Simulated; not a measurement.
**Geometry relaxation of Pd$_{2}$WS$_{2}$ (part 1 of 4)**

System: Pd$_{2}$WS$_{2}$ (interface cell, 30 atoms in the cell).
Method: DFT PBE+D3(BJ), scalar-relativistic, plane waves, PAW, no spin polarisation.

The structure derives from an entry of the Crystallography Open Database. It belongs to a series of runs on one base structure; here: film shifted by (0.5, 0.5) in the plane.

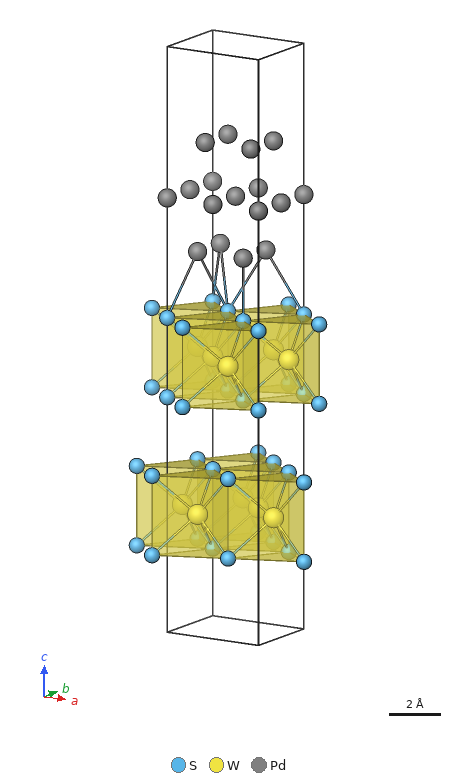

Fig. 1: The starting structure (polyhedral view of the cell of the calculation, with the vacuum cut short, seen slightly off an axis; polyhedra are completed across the faces of the cell).

The input:
```yaml
crystal:
  lattice:
    - [5.468436245, 0.0, 0.0]
    - [-2.7342181225, 4.7358047072, 0.0]
    - [0.0, 0.0, 31.1913150772]
  atoms:
    - { symbol: S, position: [0.3333333333, 0.3333333333, 0.2404515482] }
    - { symbol: S, position: [0.6666666667, 0.0, 0.2404515482] }
    - { symbol: S, position: [0.0, 0.6666666667, 0.2404515482] }
    - { symbol: W, position: [0.6666666667, 0.6666666667, 0.2908899394] }
    - { symbol: W, position: [0.0, 0.3333333333, 0.2908899394] }
    - { symbol: W, position: [0.3333333333, 0.0, 0.2908899394] }
    - { symbol: S, position: [0.3333333333, 0.3333333333, 0.3412894454] }
    - { symbol: S, position: [0.6666666667, 0.0, 0.3412894454] }
    - { symbol: S, position: [0.0, 0.6666666667, 0.3412894454] }
    - { symbol: S, position: [0.0, 0.0, 0.4340729462] }
    - { symbol: S, position: [0.3333333333, 0.6666666667, 0.4340729462] }
    - { symbol: S, position: [0.6666666667, 0.3333333333, 0.4340729462] }
    - { symbol: W, position: [0.3333333333, 0.3333333333, 0.4845113374] }
    - { symbol: W, position: [0.6666666667, 0.0, 0.4845113374] }
    - { symbol: W, position: [0.0, 0.6666666667, 0.4845113374] }
    - { symbol: S, position: [0.0, 0.0, 0.5349108435] }
    - { symbol: S, position: [0.3333333333, 0.6666666667, 0.5349108435] }
    - { symbol: S, position: [0.6666666667, 0.3333333333, 0.5349108435] }
    - { symbol: Pd, position: [0.1666666667, 0.8333333333, 0.6147407575] }
    - { symbol: Pd, position: [0.6666666667, 0.8333333333, 0.6147407575] }
    - { symbol: Pd, position: [0.1666666667, 0.3333333333, 0.6147407575] }
    - { symbol: Pd, position: [0.6666666667, 0.3333333333, 0.6147407575] }
    - { symbol: Pd, position: [3.16008e-05, 0.9999683992, 0.6871446047] }
    - { symbol: Pd, position: [0.5000316008, 0.9999683992, 0.6871446047] }
    - { symbol: Pd, position: [3.16008e-05, 0.4999683992, 0.6871446047] }
    - { symbol: Pd, position: [0.5000316008, 0.4999683992, 0.6871446047] }
    - { symbol: Pd, position: [0.8333965349, 0.1666034651, 0.7595484518] }
    - { symbol: Pd, position: [0.3333965349, 0.1666034651, 0.7595484518] }
    - { symbol: Pd, position: [0.8333965349, 0.6666034651, 0.7595484518] }
    - { symbol: Pd, position: [0.3333965349, 0.6666034651, 0.7595484518] }
basis:
  ecutwfc: 420
kpoints:
  mp_grid: { grid: [9, 9, 1] }
hamiltonian:
  xc: pbe
  dispersion: d3bj
scf:
  occupations: { method: gaussian, width: 0.1 }
output:
  forces: true
  eigenvalues: true
  populations: true
  write_density: true
  write_potential: true
  elf: true
  volumetric_format: npy
relax:
  adjacent_minimum: "off"
  f_tol: 0.03
  max_steps: 70
efield:
  axis: 3
  dipole_correction: true
  ramp_width: 0.04
```

Machine: 8 threads of Intel Xeon @ 2.70GHz, 189 GiB of memory available, shared host.

Command:
```bash
dft run input.yaml --threads 8 --pin off --max-ram 20480MiB --backend cpu --events-out ev --progress --plain --runs-dir out
```

Log:
```
Engine: dft, x86_64-unknown-linux-gnu
Pseudopotentials: kind: paw
Pseudopotential: S, paw, valence charge 6, recommended cutoff 420 eV (normal), S.paw
Pseudopotential: W, paw, valence charge 14, recommended cutoff 420 eV (normal), W.paw
Pseudopotential: Pd, paw, valence charge 18, recommended cutoff 420 eV (normal), Pd.paw
Functional definition: PBE
  parameter kappa = 0.804
  parameter beta = 0.06672455060314922
  exchange = pbe_x(kappa = kappa, mu = beta*pi^2/3)
  correlation = pbe_c(beta = beta)
Crystal: 30 atoms, lattice volume = 807.775 Å³
Basis set: ecut = 420 eV, 15735 PW (Γ), exchange–correlation on 80×80×432 points (8 copies of the dense FFT grid, shifted against one another)
Bands: 224, of which v1, the nominal top of the filled ones, is band 186 counted from 1 (185 counted from 0)
Symmetry: 1 space group operations
Space group: P1 (ITA 1), of the structure as read, at distance tolerance 9.3e-5 Å
k-points: 41 of 81 (time reversal used)
Non-local potential: S, projectors of the file, l = 0: 2, l = 1: 2, l = 2: 2
Non-local potential: W, projectors of the file, l = 0: 3, l = 1: 2, l = 2: 2, l = 3: 1
Non-local potential: Pd, projectors of the file, l = 0: 2, l = 1: 2, l = 2: 2, l = 3: 1
PAW form: soft (Blöchl's): semilocal exchange-correlation on the pseudo side does not see the compensation charge
PAW one-centre angular grid: S, 110 points (default); XC on 64 Gauss nodes
PAW one-centre angular grid: W, 590 points (default); XC on 64 Gauss nodes
PAW one-centre angular grid: Pd, 590 points (default); XC on 64 Gauss nodes
Initial density: superposition of atomic densities (neutral atoms: chi_scale 0, normalization atom), corrected by the library's trained network
Initial wavefunctions: pseudopotential atomic-orbital guess
Functional: x = pbe(κ = 0.804, μ = 0.2195149727645171), c = pbe(β = 0.06672455060314922)
SCF iter   1: F=—  HF=-156832.740163 eV  |F-HF|=—  |Δ(HF+E_count)|=         —  Δρ=8.88e-3  dr2=2.61e0  ethr=1.77e-3  p=-0.079 e·Å  D=-1.76e-2 V/Å  ΔV_dip=0.55 eV  dr2_dipole=6.65e-2  V_vac-E_F(+/−)=5.00/4.45 eV  ⟨swp⟩=7.2  Hψ=40299  notcnv=0  defer=138
efield: sawtooth ramp at fractional position 0.9800 (placed from the atoms, in the widest stretch of the axis that holds none; the zero of the levels goes with the place), width 0.0400; the density the first Hamiltonian is built on has a dipole p = -0.079 e·Å; the dipole correction subtracts the counter field D = -1.76e-2 V/Å, which shifts the + side's vacuum level by +0.55 eV against the − side's; the planar-averaged density in the ramp window peaks in size at 7.3e-5 e/Å³
preconditioner: auto → LDOS  [metal: Δε(μ)=0.017 eV  Ē_g=6.801 eV  σ=0.100 eV  W_gap=0.10  n_scr=178 (ndim 8)  ℏωp=19.7 eV  f_vac=0.384  D(μ)=24.27/eV (n_scr^D=154)  β→1.0]
SCF iter   2: F=—  HF=-156832.887220 eV  |F-HF|=—  |Δ(HF+E_count)|=   1.47e-1  Δρ=7.81e-3  dr2=1.78e0  ethr=7.02e-4  p=0.002 e·Å  D=5.32e-4 V/Å  ΔV_dip=-0.02 eV  dr2_dipole=1.28e-1  V_vac-E_F(+/−)=5.27/5.28 eV  ⟨swp⟩=2.4  Hψ=13181  notcnv=0  defer=1165
SCF iter   3: F=—  HF=-156832.704906 eV  |F-HF|=—  |Δ(HF+E_count)|=   1.82e-1  Δρ=4.69e-3  dr2=4.21e-1  ethr=4.79e-4  p=-0.112 e·Å  D=-2.51e-2 V/Å  ΔV_dip=0.78 eV  dr2_dipole=3.16e-2  V_vac-E_F(+/−)=5.23/4.45 eV  ⟨swp⟩=2.9  Hψ=19016  notcnv=0  defer=890
SCF iter   4: F=—  HF=-156832.678887 eV  |F-HF|=—  |Δ(HF+E_count)|=   2.60e-2  Δρ=2.85e-3  dr2=3.08e-1  ethr=1.13e-4  p=-0.040 e·Å  D=-9.04e-3 V/Å  ΔV_dip=0.28 eV  dr2_dipole=1.64e-3  V_vac-E_F(+/−)=5.22/4.93 eV  ⟨swp⟩=2.1  Hψ=14250  notcnv=0  defer=554
SCF iter   5: F=—  HF=-156832.664713 eV  |F-HF|=—  |Δ(HF+E_count)|=   1.42e-2  Δρ=1.90e-3  dr2=1.63e-1  ethr=8.29e-5  p=-0.061 e·Å  D=-1.37e-2 V/Å  ΔV_dip=0.43 eV  dr2_dipole=3.60e-4  V_vac-E_F(+/−)=5.22/4.80 eV  ⟨swp⟩=2.0  Hψ=11616  notcnv=0  defer=483
SCF iter   6: F=—  HF=-156832.657065 eV  |F-HF|=—  |Δ(HF+E_count)|=   7.65e-3  Δρ=1.22e-3  dr2=3.68e-2  ethr=4.39e-5  p=-0.061 e·Å  D=-1.36e-2 V/Å  ΔV_dip=0.42 eV  dr2_dipole=1.29e-6  V_vac-E_F(+/−)=5.26/4.84 eV  ⟨swp⟩=2.0  Hψ=11346  notcnv=0  defer=374
SCF iter   7: F=—  HF=-156832.655910 eV  |F-HF|=—  |Δ(HF+E_count)|=   1.16e-3  Δρ=5.92e-4  dr2=5.26e-3  ethr=9.88e-6  p=-0.062 e·Å  D=-1.39e-2 V/Å  ΔV_dip=0.43 eV  dr2_dipole=4.31e-5  V_vac-E_F(+/−)=5.27/4.84 eV  ⟨swp⟩=2.0  Hψ=11247  notcnv=0  defer=374
SCF iter   8: F=—  HF=-156832.657446 eV  |F-HF|=—  |Δ(HF+E_count)|=   1.54e-3  Δρ=2.14e-4  dr2=8.56e-4  ethr=1.42e-6  p=-0.060 e·Å  D=-1.34e-2 V/Å  ΔV_dip=0.42 eV  dr2_dipole=4.28e-7  V_vac-E_F(+/−)=5.27/4.85 eV  ⟨swp⟩=1.6  Hψ=9908  notcnv=0  defer=463
SCF iter   9: F=—  HF=-156832.657537 eV  |F-HF|=—  |Δ(HF+E_count)|=   9.13e-5  Δρ=1.04e-4  dr2=2.79e-4  ethr=2.30e-7  p=-0.060 e·Å  D=-1.34e-2 V/Å  ΔV_dip=0.42 eV  dr2_dipole=8.20e-9  V_vac-E_F(+/−)=5.27/4.85 eV  ⟨swp⟩=1.9  Hψ=10908  notcnv=0  defer=472
SCF iter  10: F=—  HF=-156832.657567 eV  |F-HF|=—  |Δ(HF+E_count)|=   3.03e-5  Δρ=1.18e-4  dr2=3.31e-4  ethr=7.50e-8  p=-0.060 e·Å  D=-1.34e-2 V/Å  ΔV_dip=0.42 eV  dr2_dipole=3.06e-7  V_vac-E_F(+/−)=5.27/4.85 eV  ⟨swp⟩=2.0  Hψ=11814  notcnv=0  defer=472
SCF iter  11: F=—  HF=-156832.657534 eV  |F-HF|=—  |Δ(HF+E_count)|=   3.29e-5  Δρ=5.12e-5  dr2=5.41e-5  ethr=7.50e-8  p=-0.060 e·Å  D=-1.33e-2 V/Å  ΔV_dip=0.42 eV  dr2_dipole=2.40e-7  V_vac-E_F(+/−)=5.27/4.85 eV  ⟨swp⟩=2.1  Hψ=11491  notcnv=0  defer=472
SCF iter  12: F=—  HF=-156832.657534 eV  |F-HF|=—  |Δ(HF+E_count)|=   2.40e-7  Δρ=2.95e-5  dr2=2.40e-5  ethr=6.05e-9  p=-0.060 e·Å  D=-1.35e-2 V/Å  ΔV_dip=0.42 eV  dr2_dipole=1.84e-6  V_vac-E_F(+/−)=5.27/4.85 eV  ⟨swp⟩=22.1  Hψ=105575  notcnv=0
SCF iter  13: F=-156832.657532 eV  HF=-156832.657534 eV  |F-HF|=1.95e-6  |Δ(HF+E_count)|=   3.30e-7  Δρ=1.82e-5  dr2=4.29e-6  ethr=6.05e-9  p=-0.060 e·Å  D=-1.34e-2 V/Å  ΔV_dip=0.42 eV  dr2_dipole=3.01e-7  V_vac-E_F(+/−)=5.27/4.85 eV  ⟨swp⟩=15.8  Hψ=79808  notcnv=0
SCF 1 converged in 13 iterations: F = -156832.657532 eV  dr2 = 4.29e-6
  greatest PAW one-centre occupation: 1.000 electrons in one spin orbital (limit 2), on the W atom at site 4 (counted from 0), in its partial waves of l = 0
relax step   1: F+E_penalty+E_count = -156832.65753194 eV  Δ(F+E_penalty+E_count) = +0.000e0 eV  max|allowed force component| = 9.045e-1 eV/Å  Δτ_max = 0.0000 Å  (13 SCF iters, dr2 threshold 2.25e-5 eV, accepted)
Initial density: handed on by an earlier stage of this run
Initial wavefunctions: those handed on with the density
iter 1 solved again at ethr=1.52e-4 eV; its pass at ethr=3.10e-3 eV (dr2=5.65e-1 eV) is discarded
SCF iter   1: F=—  HF=-156832.869209 eV  |F-HF|=—  |Δ(HF+E_count)|=         —  Δρ=6.77e-3  dr2=4.63e-1  ethr=1.52e-4  p=-0.060 e·Å  D=-1.34e-2 V/Å  ΔV_dip=0.42 eV  dr2_dipole=7.12e-2  V_vac-E_F(+/−)=5.28/4.86 eV  ⟨swp⟩=1.5  Hψ=30443  notcnv=0  defer=1085
efield: sawtooth ramp at fractional position 0.9800 (handed on by an earlier solve), width 0.0400; the density the first Hamiltonian is built on has a dipole p = -0.060 e·Å; the dipole correction subtracts the counter field D = -1.34e-2 V/Å, which shifts the + side's vacuum level by +0.42 eV against the − side's; the planar-averaged density in the ramp window peaks in size at 1.8e-6 e/Å³
preconditioner: auto → LDOS  [metal: Δε(μ)=0.035 eV  Ē_g=6.913 eV  σ=0.100 eV  W_gap=0.19  n_scr=178 (ndim 8)  ℏωp=19.7 eV  f_vac=0.383  D(μ)=24.28/eV (n_scr^D=154)  β→1.0]
SCF iter   2: F=—  HF=-156832.871395 eV  |F-HF|=—  |Δ(HF+E_count)|=   2.19e-3  Δρ=3.96e-3  dr2=2.28e-1  ethr=1.25e-4  p=-0.052 e·Å  D=-1.17e-2 V/Å  ΔV_dip=0.37 eV  dr2_dipole=2.10e-5  V_vac-E_F(+/−)=5.25/4.88 eV  ⟨swp⟩=2.1  Hψ=15138  notcnv=0  defer=1085
SCF iter   3: F=—  HF=-156832.861429 eV  |F-HF|=—  |Δ(HF+E_count)|=   9.97e-3  Δρ=2.33e-3  dr2=3.93e-1  ethr=6.14e-5  p=-0.108 e·Å  D=-2.43e-2 V/Å  ΔV_dip=0.76 eV  dr2_dipole=1.46e-2  V_vac-E_F(+/−)=5.28/4.52 eV  ⟨swp⟩=2.3  Hψ=14706  notcnv=0  defer=1085
SCF iter   4: F=—  HF=-156832.833022 eV  |F-HF|=—  |Δ(HF+E_count)|=   2.84e-2  Δρ=1.37e-3  dr2=8.93e-2  ethr=6.14e-5  p=-0.034 e·Å  D=-7.63e-3 V/Å  ΔV_dip=0.24 eV  dr2_dipole=2.57e-2  V_vac-E_F(+/−)=5.28/5.04 eV  ⟨swp⟩=2.1  Hψ=13537  notcnv=0  defer=1096
SCF iter   5: F=—  HF=-156832.823750 eV  |F-HF|=—  |Δ(HF+E_count)|=   9.27e-3  Δρ=7.49e-4  dr2=2.28e-2  ethr=2.40e-5  p=-0.049 e·Å  D=-1.09e-2 V/Å  ΔV_dip=0.34 eV  dr2_dipole=6.67e-3  V_vac-E_F(+/−)=5.27/4.93 eV  ⟨swp⟩=1.9  Hψ=11077  notcnv=0  defer=1101
SCF iter   6: F=—  HF=-156832.822687 eV  |F-HF|=—  |Δ(HF+E_count)|=   1.06e-3  Δρ=3.57e-4  dr2=4.02e-3  ethr=6.12e-6  p=-0.057 e·Å  D=-1.28e-2 V/Å  ΔV_dip=0.40 eV  dr2_dipole=1.27e-3  V_vac-E_F(+/−)=5.27/4.87 eV  ⟨swp⟩=2.1  Hψ=11574  notcnv=0  defer=1095
SCF iter   7: F=—  HF=-156832.822487 eV  |F-HF|=—  |Δ(HF+E_count)|=   2.01e-4  Δρ=2.30e-4  dr2=9.54e-4  ethr=1.08e-6  p=-0.060 e·Å  D=-1.35e-2 V/Å  ΔV_dip=0.42 eV  dr2_dipole=1.16e-4  V_vac-E_F(+/−)=5.27/4.85 eV  ⟨swp⟩=2.3  Hψ=12373  notcnv=0  defer=1095
SCF iter   8: F=—  HF=-156832.822527 eV  |F-HF|=—  |Δ(HF+E_count)|=   3.98e-5  Δρ=1.32e-4  dr2=2.23e-4  ethr=2.57e-7  p=-0.061 e·Å  D=-1.38e-2 V/Å  ΔV_dip=0.43 eV  dr2_dipole=2.27e-6  V_vac-E_F(+/−)=5.27/4.84 eV  ⟨swp⟩=2.2  Hψ=11931  notcnv=0  defer=1099
SCF iter   9: F=—  HF=-156832.822556 eV  |F-HF|=—  |Δ(HF+E_count)|=   2.94e-5  Δρ=6.77e-5  dr2=8.46e-5  ethr=6.00e-8  p=-0.062 e·Å  D=-1.38e-2 V/Å  ΔV_dip=0.43 eV  dr2_dipole=1.48e-6  V_vac-E_F(+/−)=5.27/4.84 eV  ⟨swp⟩=2.0  Hψ=11835  notcnv=0  defer=1110
SCF iter  10: F=—  HF=-156832.822562 eV  |F-HF|=—  |Δ(HF+E_count)|=   5.82e-6  Δρ=5.30e-5  dr2=5.59e-5  ethr=1.37e-8  p=-0.062 e·Å  D=-1.38e-2 V/Å  ΔV_dip=0.43 eV  dr2_dipole=2.17e-6  V_vac-E_F(+/−)=5.27/4.84 eV  ⟨swp⟩=22.2  Hψ=102992  notcnv=0
SCF iter  11: F=-156832.822547 eV  HF=-156832.822563 eV  |F-HF|=1.69e-5  |Δ(HF+E_count)|=   1.56e-6  Δρ=3.82e-5  dr2=2.33e-5  ethr=1.37e-8  p=-0.062 e·Å  D=-1.38e-2 V/Å  ΔV_dip=0.43 eV  dr2_dipole=1.67e-6  V_vac-E_F(+/−)=5.27/4.84 eV  ⟨swp⟩=16.2  Hψ=81600  notcnv=0
SCF 2 converged in 11 iterations: F = -156832.822547 eV  dr2 = 2.33e-5
[... from here on the iterations of each SCF are left out, up to the last one ...]
relax step   2: F+E_penalty+E_count = -156832.82254652 eV  Δ(F+E_penalty+E_count) = -1.650e-1 eV  max|allowed force component| = 4.865e-1 eV/Å  Δτ_max = 0.0880 Å  (11 SCF iters, dr2 threshold 5.11e-5 eV, accepted)
[... from here on the SCF iterations and repeated set-up lines of each step are left out, up to the last step ...]
SCF 3 converged in 13 iterations: F = -156832.865510 eV  dr2 = 5.32e-6
relax step   3: F+E_penalty+E_count = -156832.86550954 eV  Δ(F+E_penalty+E_count) = -4.296e-2 eV  max|allowed force component| = 6.361e-1 eV/Å  Δτ_max = 0.1390 Å  (13 SCF iters, dr2 threshold 1.48e-5 eV, accepted)
SCF 4 converged in 9 iterations: F = -156832.882190 eV  dr2 = 4.22e-5
relax step   4: F+E_penalty+E_count = -156832.88218979 eV  Δ(F+E_penalty+E_count) = -1.668e-2 eV  max|allowed force component| = 1.607e-1 eV/Å  Δτ_max = 0.0518 Å  (9 SCF iters, dr2 threshold 1.00e-4 eV, accepted)
SCF 5 converged in 11 iterations: F = -156832.886003 eV  dr2 = 8.23e-7
relax step   5: F+E_penalty+E_count = -156832.88600333 eV  Δ(F+E_penalty+E_count) = -3.814e-3 eV  max|allowed force component| = 2.281e-2 eV/Å  Δτ_max = 0.0140 Å  (11 SCF iters, dr2 threshold 1.65e-6 eV, accepted)
iter 1 solved again at ethr=2.21e-10 eV; its pass at ethr=3.10e-3 eV (dr2=8.21e-7 eV) is discarded
```

The PBE+D3(BJ) relaxation behind this (30 atoms in its input) needed 25 min on 8 threads of Intel Xeon at 2.7 GHz. The machine was shared with other jobs. The program was a development build.
